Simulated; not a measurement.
# Heat capacity of TiAl from its phonons

TiAl (space group P6̄m2, No. 187); a = 2.846 Å and c = 4.621 Å. The phonons behind the curve were computed with PBEsol by density-functional perturbation theory on 6 × 6 × 4 wavevectors (a plane-wave cutoff of 420 eV and 18 × 18 × 8 k-points), at the computed lattice constants.

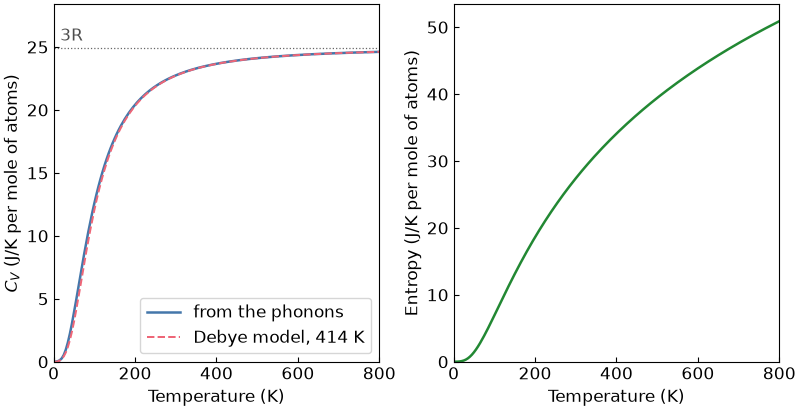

At 300 K the heat capacity is 22.7 J/K per mole of atoms, 91 % of the classical 3R = 24.9. It passes half of the classical value at 99 K. The highest phonon frequency is 342 cm⁻¹, which corresponds to 493 K: far below that temperature the stiffest modes are hardly excited. The dashed line is a Debye model with 414 K, taken from the second moment of the spectrum. It departs most near 65 K, where it is 0.8 J/K lower than the sum over the computed modes. The vibrational entropy at 300 K is 27.4 J/K per mole of atoms. All of this is harmonic, at constant volume.

The structure is taken as given: this run doesn't tell whether it is the form that the compound takes at room conditions.

Run time: 11 min on 4 threads of Arm Neoverse V2, shared host (DFPT phonons, PBEsol, TiAl, 2 atoms, k-mesh 18×18×8, cutoff 420 eV, q-mesh 6×6×4).
